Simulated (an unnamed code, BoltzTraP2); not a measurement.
**Band extrema and thermoelectric coefficients of H**

Aim: where do the bands of H have their extrema, how heavy are electrons and holes, and what Seebeck coefficient follows?

Calculated with the unnamed code; DFT PBEsol, scalar-relativistic, plane waves, PAW.

## (1) Starting point

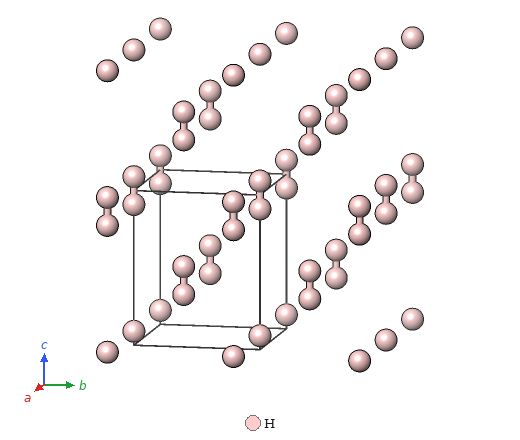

The cell as given, slightly off an axis (hydrogen pink). 2×2×2 cells are drawn. This picture shows the conventional cell, with its axes. Bonds to atoms that aren't drawn are left out. Some periodic images of atoms are drawn too.

## (2) A first look on a coarse mesh

A cheap first run: it tells metal from semiconductor and sets the mesh and the occupations of what follows.

The input, input.yaml:

```yaml
crystal:
  lattice:
    - [-1.691534, 1.691534, 2.058474]
    - [1.691534, -1.691534, 2.058474]
    - [1.691534, 1.691534, -2.058474]
  atoms:
    - { symbol: H, position: [0.909862, 0.909862, 0.0] }
    - { symbol: H, position: [0.090138, 0.090138, 0.0] }
kpoints:
  mp_grid: { grid: [8, 8, 8] }
hamiltonian:
  xc: pbesol
scf:
  occupations: { method: gaussian, width: 0.1 }
output:
  forces: true
  stress: true
  eigenvalues: true
```

The run is started by

```
$ dft run input.yaml --threads 2 --pin off --max-ram 5120MiB --backend cpu --events-out ev --progress --plain --runs-dir out
```

Numbers of over 12 decimals in the logs are rounded to 6 here.

What it wrote:

```text
Engine: dft, aarch64-unknown-linux-gnu
Pseudopotentials: kind: paw
Pseudopotential: H, paw, valence charge 1, recommended cutoff 420 eV (normal), H.paw
Functional definition: PBEsol
  exchange = pbesol_x
  correlation = pbesol_c
Crystal: 2 atoms, lattice volume = 23.560 Å³
Basis set: ecut = 420 eV, 467 PW (Γ), exchange–correlation on 48×48×48 points (8 copies of the dense FFT grid, shifted against one another)
Bands: 5, of which v1, the nominal top of the filled ones, is band 1 counted from 1 (0 counted from 0)
Symmetry: 16 space group operations
Space group: I4/mmm (ITA 139), of the structure as read, at distance tolerance 2.9e-5 Å
k-points: 59 of 512
Non-local potential: H, projectors of the file, l = 0: 2, l = 1: 1
PAW form: soft (Blöchl's): semilocal exchange-correlation on the pseudo side does not see the compensation charge
PAW one-centre angular grid: H, 110 points (default); XC on 64 Gauss nodes
Initial density: superposition of atomic densities (neutral atoms: chi_scale 0, normalization atom), corrected by the library's trained network
Initial wavefunctions: pseudopotential atomic-orbital guess
Functional: x = pbesol(κ = 0.804, μ = 0.123457), c = pbesol(β = 0.046)
SCF iter   1: F=—  HF=-31.225985 eV  |F-HF|=—  |Δ(HF+E_count)|=         —  Δρ=3.25e-3  dr2=1.64e-3  ethr=1.77e-3  ⟨swp⟩=3.5  Hψ=2587  notcnv=0
preconditioner: auto → none  [insulator: Δε(μ)=8.693 eV  Ē_g=16.618 eV  σ=0.100 eV  W_gap=1.00  n_scr=0 (ndim 8)  ℏωp=10.8 eV  f_vac=0.000  D(μ)=0.00/eV (n_scr^D=0)  ε∞_Penn≈1.4]
SCF iter   2: F=—  HF=-31.225971 eV  |F-HF|=—  |Δ(HF+E_count)|=   1.42e-5  Δρ=1.19e-3  dr2=2.02e-4  ethr=8.21e-5  ⟨swp⟩=1.0  Hψ=767  notcnv=0
SCF iter   3: F=—  HF=-31.226079 eV  |F-HF|=—  |Δ(HF+E_count)|=   1.08e-4  Δρ=9.62e-5  dr2=6.53e-7  ethr=1.01e-5  ⟨swp⟩=2.0  Hψ=354  notcnv=0
SCF iter   4: F=—  HF=-31.226086 eV  |F-HF|=—  |Δ(HF+E_count)|=   6.20e-6  Δρ=1.01e-5  dr2=1.47e-8  ethr=3.27e-8  ⟨swp⟩=2.0  Hψ=354  notcnv=0
iter 5 did not close the SCF: its close was put off for the readings that it lacked (scf_convergence_deferred on its scf_iter line)
SCF iter   5: F=-31.226086 eV  HF=-31.226086 eV  |F-HF|=2.78e-10  |Δ(HF+E_count)|=   1.64e-8  Δρ=3.50e-7  dr2=2.98e-11  ethr=7.37e-10  ⟨swp⟩=2.0  Hψ=354  notcnv=0
SCF iter   6: F=-31.226086 eV  HF=-31.226086 eV  |F-HF|=1.24e-13  |Δ(HF+E_count)|=  3.02e-10  Δρ=7.31e-8  dr2=7.15e-13  ethr=1.49e-12  ⟨swp⟩=1.0  Hψ=767  notcnv=0
SCF 1 converged in 6 iterations: F = -31.226086 eV  dr2 = 7.15e-13
  greatest PAW one-centre occupation: 0.372 electrons in one spin orbital (limit 2), on the H atom at site 1 (counted from 0), in its partial waves of l = 0
SCF converged after 6 iterations
Free energy (F): -31.226086 eV
Harris-Foulkes:  -31.226086 eV  (|F-HF|=1.24e-13)
Internal energy: -31.226086 eV  (E = F + TS)
E sigma→0 (E₀):  -31.226086 eV
Fermi energy:    -3.414289 eV
--- Per-component energies (eV) ---
  E_band       = -17.402355
  E_kinetic    = 26.671916
  E_local      = -44.367267  (includes V_loc(G=0)·N_el)
  E_nonlocal   = 3.336414
  E_hartree    = 10.235056
  E_xc         = -17.097019
  E_vxc        = -22.154982  (∫ρ·V_xc dr)
  E_paw        = -1.074503  (= ΣΔE_a)
  E_vpaw       = -1.356059  (= ΣTr[D̂ρ^β])
  E_aug_tail   = -0.002493  (compensation charges beyond the density's cutoff)
  E_ewald      = -8.928190
  E_smearing   = -0.000000  (= −TS)
  E_closure    = 0.000000  (closes the sum)
  Σ components = -31.226086   (vs F -31.226086, Δ=0.00e0)
--- Forces (eV/Å), atoms counted from 1 ---
  atom   1  H      0.00000000     0.00000000    -0.60241208
  atom   2  H      0.00000000    -0.00000000     0.60241208
  max |Σ_I F_I| component: 1.08e-19 eV/Å
--- Stress (GPa, compression-positive) ---
        0.114973       0.000000       0.000000
        0.000000       0.114973      -0.000000
       -0.000000      -0.000000       3.206084
  P = ⅓ Tr σ = 1.1453 GPa (11.453 kbar)
--- Band table (eV; the first three rows and the last of 59) ---
  k-point 0: bands = ["-10.2159", "5.6875", "9.2519", "15.5664", "15.5664"]
  k-point 1: bands = ["-9.9949", "5.1589", "8.5811", "14.2463", "15.5497"]
  k-point 2: bands = ["-9.4089", "4.0771", "7.3901", "11.9949", "12.5322"]
  k-point 58: bands = ["-7.7882", "2.2204", "7.5637", "8.1783", "8.1783"]
```

It took 1.1 s on 2 threads of Arm Neoverse N1, shared host; peak memory 0.23 GiB; 1.5 s of CPU time.

The column dr2 measures how far the density is from self-consistency, as an energy; F and HF (Harris–Foulkes) agree once it is small.

Numbers from this step:

| Property | Result |
| --- | --- |
| free energy | -31.23 eV |
| pressure | 1.145 GPa |
| energy per atom | -15.61 eV |
| volume per atom | 11.78 Å³ |
| VBM k | -0.5, -0.5, -0.5 |
| CBM k | 0, -0.5, 0 |
| gap on the ground-state mesh | 8.749 eV |
| direct gap on the ground-state mesh | 9.577 eV |

Force by atom:

| atom | x (eV/Å) | y (eV/Å) | z (eV/Å) | size |
| --- | --- | --- | --- | --- |
| H1 | 0.000 | 0.000 | -0.602 | 0.602 |
| H2 | 0.000 | 0.000 | 0.602 | 0.602 |

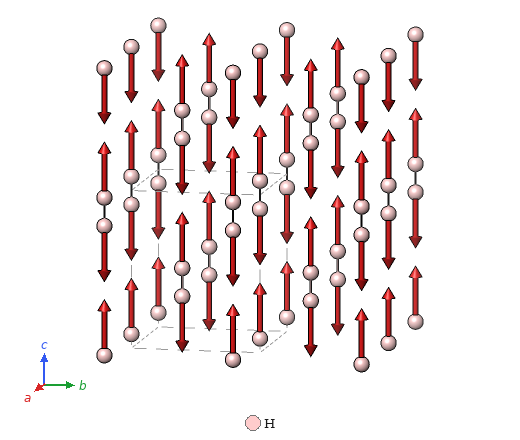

Force as arrows, the longest 0.602 eV/Å. Bonds to atoms that aren't drawn are left out. 2×2×2 conventional cells are drawn. Some periodic images of atoms are drawn too.

The cell starts compressed (1.1 GPa), and the mesh shows a gap of 8.75 eV.

## (3) Rough relaxation

The start is far from rest, so a rough relaxation on the coarse mesh comes first.

Changes to input.yaml since step 2:

```diff
@@ -18 +18,6 @@
   eigenvalues: true
+relax:
+  adjacent_minimum: "off"
+  f_tol: 0.05
+  max_steps: 80
+  cell: { stress_tol: 0.5 }
```

What it wrote:

```text
[...]
Crystal: 2 atoms, lattice volume = 23.560 Å³
Basis set: ecut = 420 eV, 467 PW (Γ), exchange–correlation on 48×48×48 points (8 copies of the dense FFT grid, shifted against one another)
Bands: 5, of which v1, the nominal top of the filled ones, is band 1 counted from 1 (0 counted from 0)
Symmetry: 16 space group operations
[...]
k-points: 59 of 512
[...]
SCF iter   1: F=—  HF=-31.225985 eV  |F-HF|=—  |Δ(HF+E_count)|=         —  Δρ=3.25e-3  dr2=1.64e-3  ethr=1.77e-3  ⟨swp⟩=3.5  Hψ=2587  notcnv=0
[...]
SCF iter   6: F=-31.226086 eV  HF=-31.226086 eV  |F-HF|=1.24e-13  |Δ(HF+E_count)|=  3.02e-10  Δρ=7.31e-8  dr2=7.15e-13  ethr=1.49e-12  ⟨swp⟩=1.0  Hψ=767  notcnv=0
SCF 1 converged in 6 iterations: F = -31.226086 eV  dr2 = 7.15e-13
[...]
relax step   1: F+E_penalty+E_count = -31.22608553 eV  Δ(F+E_penalty+E_count) = +0.000e0 eV  max|allowed force component| = 6.024e-1 eV/Å  Δτ_max = 0.0000 Å  P = +1.145 GPa  Ω = 23.560 Å³  (6 SCF iters, accepted)
Crystal: 2 atoms, lattice volume = 23.728 Å³
Basis set: ecut = 420 eV, 471 PW (Γ), exchange–correlation on 48×48×48 points (8 copies of the dense FFT grid, shifted against one another)
[...]
iter 1 solved again at ethr=6.68e-5 eV; its pass at ethr=3.10e-3 eV (dr2=1.34e-3 eV) is discarded
[...]
SCF iter   4: F=-31.231117 eV  HF=-31.231117 eV  |F-HF|=6.36e-9  |Δ(HF+E_count)|=   3.54e-7  Δρ=1.28e-5  dr2=1.92e-8  ethr=1.00e-8  ⟨swp⟩=4.9  Hψ=1529  notcnv=0
SCF 2 converged in 4 iterations: F = -31.231117 eV  dr2 = 1.92e-8
[...]
relax step   2: F+E_penalty+E_count = -31.23111654 eV  Δ(F+E_penalty+E_count) = -5.031e-3 eV  max|allowed force component| = 4.380e-2 eV/Å  Δτ_max = 0.0068 Å  P = +0.189 GPa  Ω = 23.728 Å³  energy of the carried Pulay correction = -1.828e-4 eV  (4 SCF iters, dr2 threshold 2.00e-7 eV, accepted)
[...]
SCF iter   3: F=-31.231307 eV  HF=-31.231306 eV  |F-HF|=3.03e-7  |Δ(HF+E_count)|=   5.40e-5  Δρ=4.54e-6  dr2=2.92e-10  ethr=1.00e-10  ⟨swp⟩=2.2  Hψ=836  notcnv=0
SCF 3 converged in 3 iterations: F = -31.231307 eV  dr2 = 2.92e-10
relax step   3: F+E_penalty+E_count = -31.23130669 eV  Δ(F+E_penalty+E_count) = -1.901e-4 eV  max|allowed force component| = 4.362e-2 eV/Å  Δτ_max = 0.0000 Å  P = +0.195 GPa  Ω = 23.728 Å³  stress off target by 3.78e-1 GPa  SCF on the basis re-selected at this cell (its energy is not comparable with the rows above)  (3 SCF iters)
basis re-selected at this cell: Δ(F+E_penalty+E_count) = -1.901e-4 eV, ΔP = +0.006 GPa vs the last step (what re-selecting the basis moved, of the pressure what is left beyond the Pulay correction that the steps carried, after the strain that the cell walked since its last selection, with what the two solves' SCF thresholds leave and, on support functions, any second-order correction that the steps lacked; it is no m [...]
SCF converged after 3 iterations
Free energy (F): -31.231307 eV
[...]
Internal energy: -31.231307 eV  (E = F + TS)
E sigma→0 (E₀):  -31.231307 eV
Fermi energy:    -3.407920 eV
[...]
--- Forces (eV/Å), atoms counted from 1 ---
  atom   1  H     -0.00000000     0.00000000    -0.04362393
  atom   2  H     -0.00000000     0.00000000     0.04362393
  max |Σ_I F_I| component: 1.39e-17 eV/Å
--- Stress (GPa, compression-positive) ---
        0.103216       0.000000      -0.000000
        0.000000       0.103216      -0.000000
        0.000000      -0.000000       0.377880
  P = ⅓ Tr σ = 0.1948 GPa (1.948 kbar)
--- Band table (eV; the first three rows and the last of 59) ---
[...]
--- Relaxed structure (2 steps of the walk, 2 accepted, 1 SCFs on fresh bases) ---
  F+E_penalty+E_count = -31.23130669 eV   max|allowed force component| = 4.362e-2 eV/Å   (the final SCF, on the basis selected at the relaxed cell)
  cell:  # Å, volume = 23.7281 Å³
    - [-1.694851, 1.694851, 2.065094]
    - [1.694851, -1.694851, 2.065094]
    - [1.694851, 1.694851, -2.065094]
  atoms:
    - { symbol: H, position: [0.908220, 0.908220, 0] }
    - { symbol: H, position: [0.091780, 0.091780, 0] }
```

Elapsed: 1.7 s, on 2 threads; peak memory 0.25 GiB; 3.2 s of CPU time.

Relaxation path:

| step | energy less that of the first step (eV) | largest force component (eV/Å) | pressure (GPa) | volume (Å³) |
| --- | --- | --- | --- | --- |
| 1 | 0.0000 | 0.6024 | 1.15 | 23.56 |
| 2 | -0.0050 | 0.0438 | 0.19 | 23.73 |
| 3* | -0.0052 | 0.0436 | 0.19 | 23.73 |

Relaxation steps marked * repeat the geometry before them on a plane-wave basis chosen anew for their cell, so energy and pressure can jump there.

Forces are held to the 16 operations that the run works with; a distortion that breaks them can't arise in this run.

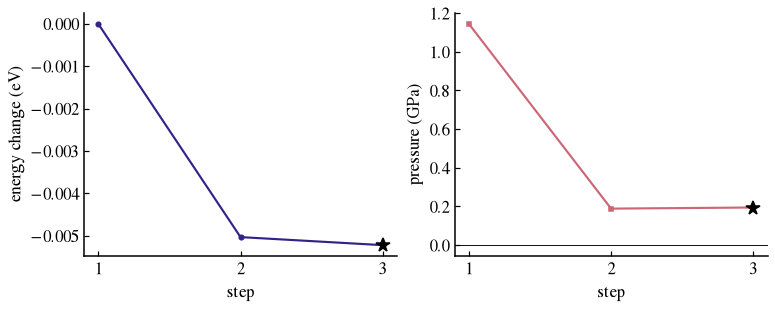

Energy and pressure along the relaxation. Stars mark steps on a basis chosen anew.

| conventional cell, symmetrised | before | after | change |
| --- | --- | --- | --- |
| a (Å) | 3.383 | 3.390 | +0.2 % |
| b (Å) | 3.383 | 3.390 | +0.2 % |
| c (Å) | 4.117 | 4.130 | +0.3 % |
| volume (Å³/atom) | 11.78 | 11.86 | +0.7 % |

The relaxed structure:

```xyz
2
Lattice="-1.6949 1.6949 2.0651 1.6949 -1.6949 2.0651 1.6949 1.6949 -2.0651" Properties=species:S:1:pos:R:3 pbc="T T T"
H     0.0000    0.0000    3.7511
H     0.0000    0.0000    0.3791
```

This step gave:

```yaml
pressure: 0.1948 GPa
energy_per_atom: -15.62 eV
volume_per_atom: 11.86 Å³
gap_on_the_ground_state_mesh: 8.587 eV
direct_gap_on_the_ground_state_mesh: 9.425 eV
```

The relaxation ends with a largest force component of 0.044 eV/Å and a pressure of 0.19 GPa.

## (4) Relaxation

Gaps and masses hang on the geometry, which is therefore relaxed at this level first.

The input, input.yaml:

```yaml
crystal:
  lattice:
    - [-1.6948505286, 1.6948505286, 2.0650943922]
    - [1.6948505286, -1.6948505286, 2.0650943922]
    - [1.6948505286, 1.6948505286, -2.0650943922]
  atoms:
    - { symbol: H, position: [0.9082202194, 0.9082202194, 0.0] }
    - { symbol: H, position: [0.0917797806, 0.0917797806, 0.0] }
kpoints:
  mp_grid: { grid: [10, 10, 10] }
hamiltonian:
  xc: pbesol
scf:
  occupations: { method: gaussian, width: 0.02 }
output:
  forces: true
  stress: true
  eigenvalues: true
relax:
  adjacent_minimum: "off"
  f_tol: 0.005
  max_steps: 80
  cell: { stress_tol: 0.05 }
```

What it wrote:

```text
[...]
Crystal: 2 atoms, lattice volume = 23.728 Å³
Basis set: ecut = 420 eV, 471 PW (Γ), exchange–correlation on 48×48×48 points (8 copies of the dense FFT grid, shifted against one another)
Bands: 5, of which v1, the nominal top of the filled ones, is band 1 counted from 1 (0 counted from 0)
Symmetry: 16 space group operations
[...]
k-points: 102 of 1000
[...]
P = ⅓ Tr σ = 0.0235 GPa (0.235 kbar)
--- Band table (eV; the first three rows and the last of 102) ---
[...]
--- Relaxed structure (9 steps of the walk, 9 accepted, 2 SCFs on fresh bases) ---
[...]
cell:  # Å, volume = 26.9034 Å³
    - [-1.753863, 1.753863, 2.186534]
    - [1.753863, -1.753863, 2.186534]
    - [1.753863, 1.753863, -2.186534]
  atoms:
    - { symbol: H, position: [0.913180, 0.913180, 0] }
    - { symbol: H, position: [0.086820, 0.086820, 0] }
[key lines of the parts left out:]
SCF converged after 5 iterations
Free energy (F): -31.232737 eV
Fermi energy:    -3.650080 eV
```

Run time: 9.6 s. Hardware: 2 threads; peak memory 0.27 GiB; 18 s of CPU time.

Relaxation path:

| step | energy less that of the first step (eV) | largest force component (eV/Å) | pressure (GPa) | volume (Å³) |
| --- | --- | --- | --- | --- |
| 1 | 0.0000 | 0.0436 | 0.19 | 23.73 |
| 2 | 0.0000 | 0.0017 | 0.11 | 23.88 |
| 3 | 0.0003 | 0.0465 | -0.01 | 24.43 |
| 4 | 0.0008 | 0.0427 | -0.05 | 25.12 |
| 5 | 0.0011 | 0.0134 | -0.02 | 25.40 |
| 6 | 0.0011 | 0.0025 | -0.01 | 25.39 |
| 7* | -0.0010 | 0.0025 | 0.06 | 25.39 |
| 8 | -0.0006 | 0.0006 | 0.04 | 25.96 |
| 9 | 0.0003 | 0.0106 | 0.02 | 26.89 |
| 10 | 0.0003 | 0.0018 | 0.00 | 26.90 |
| 11* | -0.0014 | 0.0016 | 0.02 | 26.90 |

Relaxation steps marked * repeat the geometry before them on a plane-wave basis chosen anew for their cell, so energy and pressure can jump there.

The run keeps the 16 symmetry operations that it works with, so distortions that break them were not tested.

| conventional cell, symmetrised | before | after | change |
| --- | --- | --- | --- |
| a (Å) | 3.390 | 3.508 | +3.5 % |
| b (Å) | 3.390 | 3.508 | +3.5 % |
| c (Å) | 4.130 | 4.373 | +5.9 % |
| volume (Å³/atom) | 11.86 | 13.45 | +13.4 % |

The atoms that moved most (Å, as changes of fractional coordinates times the final cell):

| atom | dx | dy | dz | length |
| --- | --- | --- | --- | --- |
| H1 | 0.000 | 0.000 | 0.022 | 0.022 |
| H2 | 0.000 | 0.000 | -0.022 | 0.022 |

The relaxed structure:

```xyz
2
Lattice="-1.7539 1.7539 2.1865 1.7539 -1.7539 2.1865 1.7539 1.7539 -2.1865" Properties=species:S:1:pos:R:3 pbc="T T T"
H     0.0000    0.0000    3.9934
H     0.0000    0.0000    0.3797
```

Numbers from this step:

| Item | Value |
| --- | --- |
| pressure | 0.02352 GPa |
| volume per atom | 13.45 Å³ |
| gap on the ground-state mesh | 8.866 eV |
| direct gap on the ground-state mesh | 9.517 eV |

The relaxation ends with a largest force component of 0.0016 eV/Å and a pressure of 0.02 GPa.

## (5) Relaxing the structure

This relaxation starts from the cell in which the run before ended, with a plane-wave basis chosen for that cell.

input.yaml, the sections that differ from step 4:

```yaml
crystal:
  lattice:
    - [-1.7538629725, 1.7538629725, 2.1865341731]
    - [1.7538629725, -1.7538629725, 2.1865341731]
    - [1.7538629725, 1.7538629725, -2.1865341731]
  atoms:
    - { symbol: H, position: [0.9131797511, 0.9131797511, 0.0] }
    - { symbol: H, position: [0.0868202489, 0.0868202489, 0.0] }
output:
  forces: true
  stress: true
  eigenvalues: true
  write_density: true
  write_potential: true
  elf: true
  volumetric_format: npy
# kpoints, hamiltonian, scf, relax: as in step 4
```

What it wrote:

```text
[...]
Crystal: 2 atoms, lattice volume = 26.903 Å³
Basis set: ecut = 420 eV, 527 PW (Γ), exchange–correlation on 48×48×48 points (8 copies of the dense FFT grid, shifted against one another)
Bands: 5, of which v1, the nominal top of the filled ones, is band 1 counted from 1 (0 counted from 0)
Symmetry: 16 space group operations
[...]
k-points: 102 of 1000
[...]
--- Band table (eV; the first three rows and the last of 102) ---
[...]
--- Relaxed structure (1 steps of the walk, 1 accepted, 1 SCFs on fresh bases) ---
[...]
cell:  # Å, volume = 26.9034 Å³
    - [-1.7538629725, 1.7538629725, 2.1865341731]
    - [1.7538629725, -1.7538629725, 2.1865341731]
    - [1.7538629725, 1.7538629725, -2.1865341731]
  atoms:
    - { symbol: H, position: [0.913180, 0.913180, 0.0] }
    - { symbol: H, position: [0.0868202489, 0.0868202489, 0.0] }
[key lines of the parts left out:]
SCF converged after 2 iterations
Free energy (F): -31.232737 eV
Fermi energy:    -3.650081 eV
P = ⅓ Tr σ = 0.0235 GPa (0.235 kbar)
```

It took 1.9 s on 2 threads; peak memory 0.27 GiB; 3.6 s of CPU time.

Little changed from the start: no atom moved by 0.005 Å and no cell edge by 0.1 %.

This step gave:

* pressure: 0.02353 GPa
* gap on the ground-state mesh: 8.865 eV

## (6) Tighter thresholds

The runs that follow take small differences, which need a base closer to rest than an ordinary relaxation gives.

input.yaml, the sections that differ from step 5:

```yaml
scf:
  occupations: { method: fixed }
output:
  forces: true
  stress: true
  eigenvalues: true
relax:
  adjacent_minimum: "off"
  f_tol: 0.001
  max_steps: 60
  cell: { stress_tol: 0.01 }
# crystal, kpoints, hamiltonian: as in step 5
```

What it wrote:

```text
[...]
Crystal: 2 atoms, lattice volume = 26.903 Å³
Basis set: ecut = 420 eV, 527 PW (Γ), exchange–correlation on 48×48×48 points (8 copies of the dense FFT grid, shifted against one another)
Bands: 5, of which v1, the nominal top of the filled ones, is band 1 counted from 1 (0 counted from 0)
Symmetry: 16 space group operations
[...]
k-points: 102 of 1000
[...]
P = ⅓ Tr σ = 0.0031 GPa (0.031 kbar)
--- Band table (eV; the first three rows and the last of 102) ---
[...]
--- Relaxed structure (9 steps of the walk, 9 accepted, 3 SCFs on fresh bases) ---
[...]
cell:  # Å, volume = 28.3082 Å³
    - [-1.776972, 1.776972, 2.241254]
    - [1.776972, -1.776972, 2.241254]
    - [1.776972, 1.776972, -2.241254]
  atoms:
    - { symbol: H, position: [0.915314, 0.915314, 0] }
    - { symbol: H, position: [0.084686, 0.084686, 0] }
[key lines of the parts left out:]
SCF converged after 7 iterations
Free energy (F): -31.232857 eV
Fermi energy:    -8.226798 eV
```

It took 11 s on 2 threads; peak memory 0.26 GiB; 20 s of CPU time.

The steps of the relaxation:

| step | energy less that of the first step (eV) | largest force component (eV/Å) | pressure (GPa) | volume (Å³) |
| --- | --- | --- | --- | --- |
| 1 | 0.0000 | 0.0016 | 0.02 | 26.90 |
| 2 | 0.0000 | 0.0001 | 0.02 | 26.94 |
| 3 | 0.0005 | 0.0043 | 0.01 | 27.45 |
| 4 | 0.0005 | 0.0003 | 0.00 | 27.45 |
| 5* | -0.0001 | 0.0004 | 0.02 | 27.45 |
| 6 | 0.0001 | 0.0001 | 0.01 | 27.61 |
| 7 | 0.0004 | 0.0015 | 0.00 | 27.97 |
| 8 | 0.0004 | 0.0000 | 0.00 | 27.97 |
| 9* | -0.0001 | 0.0000 | 0.01 | 27.97 |
| 10 | 0.0000 | 0.0000 | 0.01 | 28.05 |
| 11 | 0.0002 | 0.0006 | 0.00 | 28.31 |
| 12* | -0.0001 | 0.0008 | 0.00 | 28.31 |

Relaxation steps marked * repeat the geometry before them on a plane-wave basis chosen anew for their cell, so energy and pressure can jump there.

The run keeps the 16 symmetry operations that it works with, so distortions that break them were not tested.

| conventional cell, symmetrised | before | after | change |
| --- | --- | --- | --- |
| a (Å) | 3.508 | 3.554 | +1.3 % |
| b (Å) | 3.508 | 3.554 | +1.3 % |
| c (Å) | 4.373 | 4.483 | +2.5 % |
| volume (Å³/atom) | 13.45 | 14.15 | +5.2 % |

Final coordinates:

```
H
1.0
    -1.77697    1.77697    2.24125
     1.77697   -1.77697    2.24125
     1.77697    1.77697   -2.24125
H
2
Direct
  0.91531 0.91531 0.00000
  0.08469 0.08469 0.00000
```

Numbers from this step:

- pressure: 0.003119 GPa
- volume per atom: 14.15 Å³
- gap on the ground-state mesh: 8.973 eV
- direct gap on the ground-state mesh: 9.556 eV

The cell grew by 5.2 % in volume. From the first step to the last the energy fell by 0.000 eV, across changes of basis, and the largest move was 0.010 Å (H1 and 1 other atom alike).

(Part 1 of 3 ends here.)

[Launcher and loader lines and one remark on files are left out of these logs.]

[Logs are printed without paths, hosts, clocks, repeated set-up lines and the standing remarks that a program may print on its own settings, such as how far it seeks lower states.]

[Hosts, paths, dates, database ids (printed as entryN), source tags and the programs' standing remarks are cut or masked in the printed files.]
